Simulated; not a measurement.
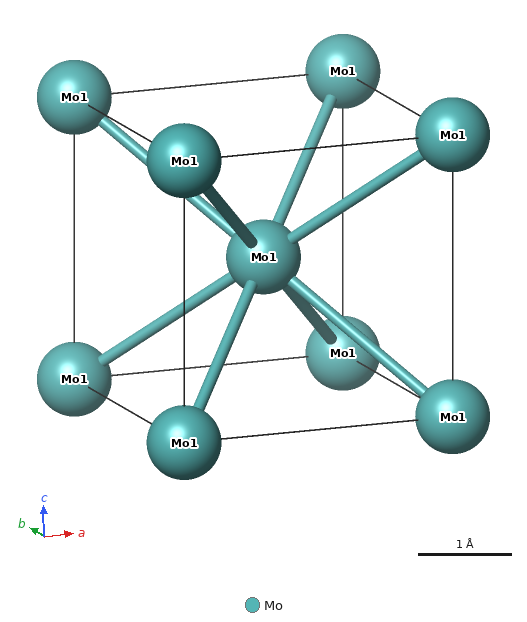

*The input geometry (ball-and-stick view of the cell 2 times as large as that of the calculation, set on its symmetry axes, seen slightly off an axis; atoms are numbered from 1 in the order of the input). An atom can appear more than once, as a periodic image.*

Near neighbours in the periodic cell (some may lie outside the picture): Mo has 8 Mo at 2.73 Å.

**Run report: Mo, single-point calculation**

The run: single-point calculation of Mo (Im-3m, 1 atom in the cell). Method and program: DFT r2SCAN, scalar-relativistic, plane waves, PAW, no spin polarisation.

The structure derives from an entry of the Crystallography Open Database. It belongs to a series of runs on one base structure; here: bulk in the cell of the (1 0 0) plane. Figures and captions count atoms from 1; the log counts them from 0 in places.

### Input file
```yaml
crystal:
  lattice:
    - [3.1504263337, 0.0, 0.0]
    - [0.0, 3.1504263337, 0.0]
    - [1.5752131668, -1.5752131668, 1.5752131668]
  atoms:
    - { symbol: Mo, position: [0.0, 0.0, 0.0] }
basis:
  ecutwfc: 500
kpoints:
  mp_grid: { grid: [11, 11, 21] }
hamiltonian:
  xc: r2scan
scf:
  occupations: { method: gaussian, width: 0.1 }
output:
  forces: true
  stress: true
  eigenvalues: true
```

Hardware: 4 threads of AMD EPYC (Zen 3), 32 GiB of memory available, shared host.

Launched with:
```bash
dft run input.yaml --threads 4 --pin off --max-ram 10240MiB --backend cpu --events-out ev --progress --plain --runs-dir out
```

### Output
```
Warning: crystal.symmetry: narrowed to the stabiliser of the k-point mesh — unitary ops 48 → 4; excluded 44 operations that carry a point of the 11×11×21 mesh (shift [0, 0, 0]) off the mesh (the run samples exactly the mesh kpoints.mp_grid names, as under crystal.symmetry.detect: false, and its converged state has the mesh's symmetry, not the crystal's; ε∞, the Born charges and the force constants of a linear response (`dielectric:` by the response, `phonons.method: dfpt`) are averaged over those of the crystal's operations that the state keeps within a tolerance, where `mesh_tensors`, `unaveraged_element` or `gamma_mean_max_change_ev_ang2` stands beside them; a row that `dielectric.field_direction` solves alone is averaged likewise, with nothing beside; a Γ-centred mesh of equal divisions is mapped onto itself by every operation and keeps the whole group, as does a half-shifted one under kpoints.further_shifts: images)
Engine: dft, x86_64-unknown-linux-gnu
Pseudopotentials: kind: paw
Pseudopotential: Mo, paw, valence charge 14, recommended cutoff 500 eV (meta_gga), Mo.paw
Functional definition: r2SCAN
  parameter k0 = 0.174
  parameter k1 = 0.065
  parameter a1 = 4.9479
  exchange = r2scan_x(k0 = k0, k1 = k1, a1 = a1)
  correlation = r2scan_c
Crystal: 1 atoms, lattice volume = 15.634 Å³
Basis set: ecut = 500 eV, 381 PW (Γ), exchange–correlation on 96×96×80 points (64 copies of the dense FFT grid, shifted against one another)
Bands: 11, of which v1, the nominal top of the filled ones, is band 7 counted from 1 (6 counted from 0)
Symmetry: 4 space group operations
k-points: 696 of 2541
Non-local potential: Mo, projectors of the file, l = 0: 3, l = 1: 2, l = 2: 2, l = 3: 1
PAW form: soft (Blöchl's): semilocal exchange-correlation on the pseudo side does not see the compensation charge
PAW frozen core: Mo, regenerated for the run's functional (the file was generated under x = pbe(κ = 0.804, μ = 0.2195149727645171), c = pbe(β = 0.06672455060314922))
PAW one-centre angular grid: Mo, 590 points (default); XC on 160 Gauss nodes
Initial density: superposition of atomic densities (neutral atoms: chi_scale 0, normalization atom), corrected by the library's trained network
Initial wavefunctions: pseudopotential atomic-orbital guess
Functional: x = r2scan, c = r2scan; τ floored in thin density (d = 2e-4 eV/Å³)
SCF iter   1: F=—  HF=-4967.599714 eV  |F-HF|=—  |Δ(HF+E_count)|=         —  Δρ=9.67e-3  dr2=1.17e-2  dr2_τ=2.01e-2  ethr=1.77e-3  ⟨swp⟩=5.0  Hψ=46849  notcnv=0
preconditioner: auto → none  [metal: Δε(μ)=0.006 eV  Ē_g=8.793 eV  σ=0.100 eV  W_gap=0.03  n_scr=0 (ndim 8)  ℏωp=23.0 eV  f_vac=0.000  D(μ)=0.48/eV (n_scr^D=0)]
SCF iter   2: F=—  HF=-4967.598967 eV  |F-HF|=—  |Δ(HF+E_count)|=   7.46e-4  Δρ=3.15e-3  dr2=2.90e-4  dr2_τ=4.82e-4  ethr=8.38e-5  ⟨swp⟩=2.7  Hψ=18961  notcnv=0  defer=4
SCF iter   3: F=—  HF=-4967.599217 eV  |F-HF|=—  |Δ(HF+E_count)|=   2.50e-4  Δρ=1.45e-3  dr2=6.03e-5  dr2_τ=1.56e-5  ethr=2.07e-6  ⟨swp⟩=1.0  Hψ=7762  notcnv=0  defer=4
SCF iter   4: F=—  HF=-4967.599286 eV  |F-HF|=—  |Δ(HF+E_count)|=   6.83e-5  Δρ=5.77e-5  dr2=2.07e-7  dr2_τ=4.41e-8  ethr=4.30e-7  ⟨swp⟩=3.0  Hψ=12777  notcnv=0  defer=4
iter 5 did not close the SCF: its close was put off for the readings that it lacked (scf_convergence_deferred on its scf_iter line)
SCF iter   5: F=-4967.599286 eV  HF=-4967.599286 eV  |F-HF|=1.31e-9  |Δ(HF+E_count)|=   3.98e-8  Δρ=7.64e-6  dr2=5.63e-9  dr2_τ=1.79e-9  ethr=1.48e-9  ⟨swp⟩=2.1  Hψ=11559  notcnv=0  defer=4
SCF iter   6: F=-4967.599286 eV  HF=-4967.599286 eV  |F-HF|=4.55e-11  |Δ(HF+E_count)|=  5.84e-10  Δρ=1.29e-6  dr2=1.54e-10  dr2_τ=2.90e-11  ethr=4.02e-11  ⟨swp⟩=2.1  Hψ=23937  notcnv=0
SCF 1 converged in 6 iterations: F = -4967.599286 eV  dr2 = 1.54e-10
  greatest PAW one-centre occupation: 0.997 electrons in one spin orbital (limit 2), on the Mo atom at site 0 (counted from 0), in its partial waves of l = 0
SCF converged after 6 iterations
Free energy (F): -4967.599286 eV
Harris-Foulkes:  -4967.599286 eV  (|F-HF|=4.55e-11)
Internal energy: -4967.596943 eV  (E = F + TS)
E sigma→0 (E₀):  -4967.598114 eV
Entropy (-TS):   -0.002342 eV (-2.342 meV/atom)
Fermi energy:    21.055108 eV
--- Per-component energies (eV) ---
  E_band       = -67.696343
  E_kinetic    = 439.886836
  E_local      = -781.207362  (includes V_loc(G=0)·N_el)
  E_nonlocal   = 142.133618
  E_hartree    = 257.639406
  E_xc         = -178.575396
  E_vxc        = -256.371612  (∫ρ·V_xc dr)
  E_paw        = -3217.137024  (= ΣΔE_a)
  E_vpaw       = -144.401555  (= ΣTr[D̂ρ^β])
  E_aug_tail   = 0.000003  (compensation charges beyond the density's cutoff)
  E_vtau       = 16.984621  (kinetic-family band-sum trace: ∫τ·v_τ [+ j·A + Jᵃ·Aᵃ] dr)
  E_ewald      = -1630.115820
  E_core_change = -0.221204  (= ΣΔE_core)
  E_smearing   = -0.002342  (= −TS)
  E_closure    = -0.000000  (closes the sum)
  Σ components = -4967.599286   (vs F -4967.599286, Δ=0.00e0)
--- Forces (eV/Å), atoms counted from 1 ---
  atom   1  Mo     0.00000000     0.00000000     0.00000000
  max |Σ_I F_I| component: 1.23e-32 eV/Å
--- Stress (GPa, compression-positive) ---
        0.114259       0.165561      -0.158603
        0.165561       0.114259       0.158603
       -0.158603       0.158603       0.307182
  P = ⅓ Tr σ = 0.1786 GPa (1.786 kbar)
--- Band table (eV; the first three rows and the last of 696) ---
  k-point 0: bands = ["-42.2068", "-14.6660", "-14.6638", "-14.6634", "13.4037", "19.6230", "19.6249", "19.6255", "22.9518", "22.9523", "36.3649"]
  k-point 1: bands = ["-42.1943", "-14.7144", "-14.6867", "-14.6853", "13.6149", "19.6087", "19.6098", "19.7166", "22.6674", "23.0493", "36.5957"]
  k-point 2: bands = ["-42.1581", "-14.8505", "-14.7508", "-14.7493", "14.2159", "19.5924", "19.5934", "19.9897", "21.9054", "23.3240", "37.1957"]
  k-point 695: bands = ["-41.9125", "-16.1493", "-15.1492", "-14.6991", "15.5470", "17.5673", "21.8748", "22.7544", "24.3898", "25.9439", "33.2039"]
```

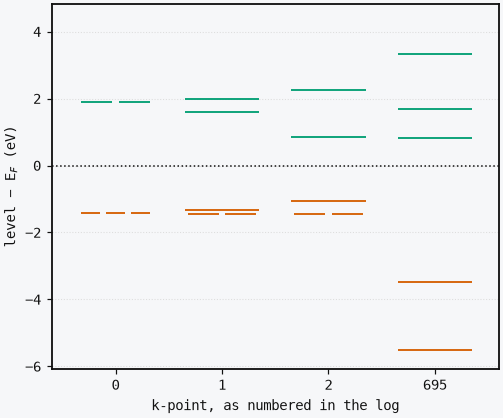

*Kohn–Sham levels near the Fermi level (dotted) at the few k-points that the log prints; levels within 0.02 eV of each other stand side by side.*

The system is metallic on the full mesh.

### Results in brief

```tsv
quantity	value
outcome	converged
space group (tolerance 0.01 Å)	Im-3m (229)
electrons treated	14
free energy	−4967.5993 eV
Fermi energy	21.055 eV
gap on the k-point mesh	none (metallic)
pressure	0.18 GPa
largest force (length of the vector)	under 0.001 eV/Å
wall time	4.7 s (CPU time 17 s)
peak memory	0.54 GiB
```

### Notes

Warnings of the run: the k-point mesh lowers the symmetry that the run can use.
